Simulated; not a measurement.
**Single-point calculation, with input and output: CH5BOSi**

- system: CH5BOSi, SMILES [SiH3]C1BO1
- method: RKS wB97M-V/ANO-RCC-VTZP

The geometry was changed on purpose from one at this level: PBE0-D4/def2-TZVP. Figures and captions count atoms from 1; the log counts them from 0 in places.

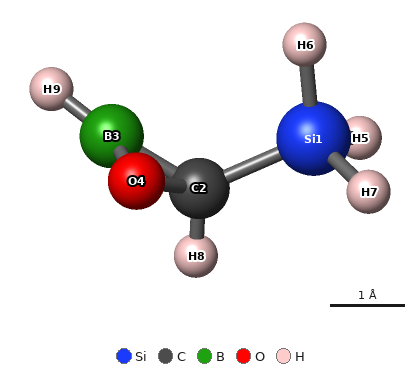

**Figure 1.** The structure as given in the input (ball-and-stick view, seen on its broad side; atoms are numbered from 1 in the order of the input). Bond lengths as drawn: B–C 1.39 Å, B–H 1.09 Å, B–O 1.22 Å, C–H 1.00 Å, C–O 1.40 Å, C–Si 1.72 Å and H–Si 1.37 Å.

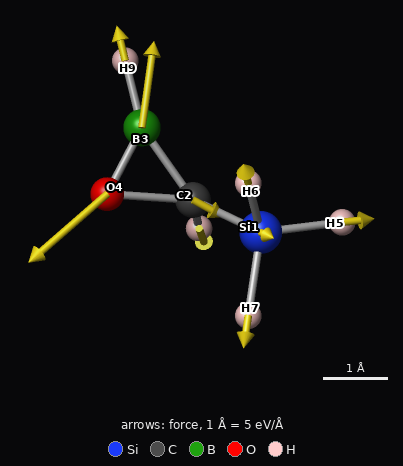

**Figure 2.** Forces on the atoms as yellow arrows (ball-and-stick view, seen at a tilt; atoms are numbered from 1 in the order of the input). The largest act on O4 (8.63 eV/Å); B3 (7.02 eV/Å); H8 (3.75 eV/Å); C2 (2.94 eV/Å), among others. The geometry is not a stationary point of this energy.

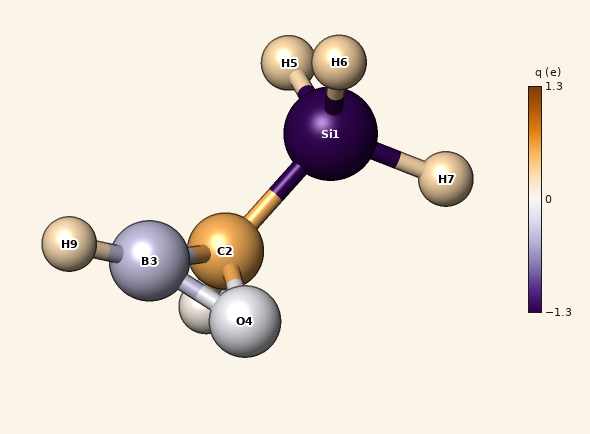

**Figure 3.** Mulliken charges, as the colour of each atom (ball-and-stick view, seen at a tilt; atoms are numbered from 1 in the order of the input). By element: Si −1.26, C +0.55, B −0.42, O −0.10 and H +0.08 to +0.31 e.

The input and output of the run follow.

### Input
```yaml
crystal:
  periodic: [false, false, false]
  atoms:
    - {symbol: Si, position_ang: [0.202322, 1.133675, -0.320828]}
    - {symbol: C, position_ang: [0.285214, -0.575283, -0.169361]}
    - {symbol: B, position_ang: [-0.648025, -1.349743, 0.519237]}
    - {symbol: O, position_ang: [0.351826, -1.052423, 1.150026]}
    - {symbol: H, position_ang: [-0.063719, 1.427361, -1.630443]}
    - {symbol: H, position_ang: [-0.803863, 1.611618, 0.471479]}
    - {symbol: H, position_ang: [1.378534, 1.731811, 0.038992]}
    - {symbol: H, position_ang: [0.942934, -1.054028, -0.755984]}
    - {symbol: H, position_ang: [-1.563804, -1.915491, 0.681059]}
basis:
  gaussian: {orbitals: ANO-RCC-VTZP}
hamiltonian: {xc: {name: wB97M-V}}
output: {forces: true}
```

Command:
```bash
dft run in.yaml --threads 2 --pin off --events-out ev --progress --plain --max-ram 4352MiB
```

### Output
```
Functional definition: wB97M-V
  name "wB97M-V"
  cite "Mardirossian & Head-Gordon, J. Chem. Phys. 144, 214110 (2016) doi:10.1063/1.4952647"
  cite "Becke, J. Chem. Phys. 107, 8554 (1997) doi:10.1063/1.475007"
  cite "Vydrov & Van Voorhis, J. Chem. Phys. 133, 244103 (2010) doi:10.1063/1.3521275"
  # Of w^i u^j: cxij and so on, Table III.
  parameter omega = 0.3/bohr
  parameter cx = 0.15
  parameter cx01 = 1.007
  parameter cx10 = 0.259
  parameter css00 = 0.443
  parameter css04 = -1.437
  parameter css10 = -4.535
  parameter css20 = -3.390
  parameter css43 = 4.278
  parameter cos00 = 1.000
  parameter cos10 = 1.358
  parameter cos20 = 2.924
  parameter cos21 = -8.812
  parameter cos60 = -1.390
  parameter cos61 = 9.142
  parameter b = 6.0
  parameter c = 0.01
  gx(w, u) = 1 - cx + cx01*u + cx10*w
  gss(w, u) = css00 + css04*u^4 + css10*w + css20*w^2 + css43*w^4*u^3
  gos(w, u) = cos00 + cos10*w + (cos20 + cos21*u)*w^2 + (cos60 + cos61*u)*w^6
  exchange = spin_sum(e_x_unif_sr(omega)*gx(b97_w, b97_u_x)) + cx*exact_x_sr(omega) + exact_x_lr(omega)
  correlation = spin_sum(e_c_pw_mod_same_spin*gss(b97_w, b97_u_same))
      + integral(e_c_pw_mod_opposite_spin*gos(b97_w_opposite, b97_u_opposite)) + vv10(b, c)
1327 factors; their error is unknown
374 factors; integrals over basis functions are off by at most 7.4e-6 eV
mean field evaluation 1: about -11731.2199 eV, gradient 4.5e1 eV
mean field evaluation 2: about -11731.9450 eV, gradient 4.4e1 eV
mean field evaluation 4: about -11735.1290 eV, gradient 2.6e0 eV
mean field evaluation 8: about -11735.1767 eV, gradient 4.3e-2 eV
mean field evaluation 16: about -11735.1767 eV, gradient 3.3e-5 eV
mean field -11735.17672445 eV, -431.2597902352 hartree, gradient 3.3e-5 eV, S^2 0.000000; 0 other end points of the search recorded, 0 dependent functions left out
the calculation of the forces begins
reference -11735.17679131 eV, -431.2597926921 hartree; 19, 19 occupied and 175, 175 virtual orbitals, 1327 factors
Total energy: -11735.17679131 eV, -431.2597926921 hartree
Relativity: scalar
Atom 0 at     0.202322     1.133675    -0.320828 Å, force    -0.013799     1.417939    -0.329852 eV/Å
Atom 1 at     0.285214    -0.575283    -0.169361 Å, force     0.989224     1.318838    -2.429258 eV/Å
Atom 2 at    -0.648025    -1.349743     0.519237 Å, force    -6.225474    -2.839401    -1.583099 eV/Å
Atom 3 at     0.351826    -1.052423     1.150026 Å, force     5.546812     0.453581     6.589648 eV/Å
Atom 4 at    -0.063719     1.427361    -1.630443 Å, force    -0.522677     0.659873    -2.569924 eV/Å
Atom 5 at    -0.803863     1.611618     0.471479 Å, force    -1.985955     0.983660     1.581551 eV/Å
Atom 6 at     1.378534     1.731811     0.038992 Å, force     2.307484     1.220427     0.722116 eV/Å
Atom 7 at     0.942934    -1.054028    -0.755984 Å, force     2.320907    -1.726253    -2.386330 eV/Å
Atom 8 at    -1.563804    -1.915491     0.681059 Å, force    -2.416524    -1.488665     0.405149 eV/Å
Dipole moment:    -0.077588    -0.113266    -0.176849 e Å
```

### Results in brief

```json
{"quantity": "outcome", "value": "converged"}
{"quantity": "total energy", "value": "−11735.1768 eV"}
{"quantity": "SCF solution under orbital rotations", "value": "stable"}
{"quantity": "largest force (length of the vector)", "value": "8.625 eV/Å"}
{"quantity": "dipole moment", "value": "1.08 D"}
{"quantity": "hardware", "value": "2 threads of Arm Neoverse V1, 23 GiB of memory available, shared host"}
{"quantity": "wall time", "value": "27 s (CPU time 52 s)"}
{"quantity": "peak memory", "value": "0.73 GiB"}
```
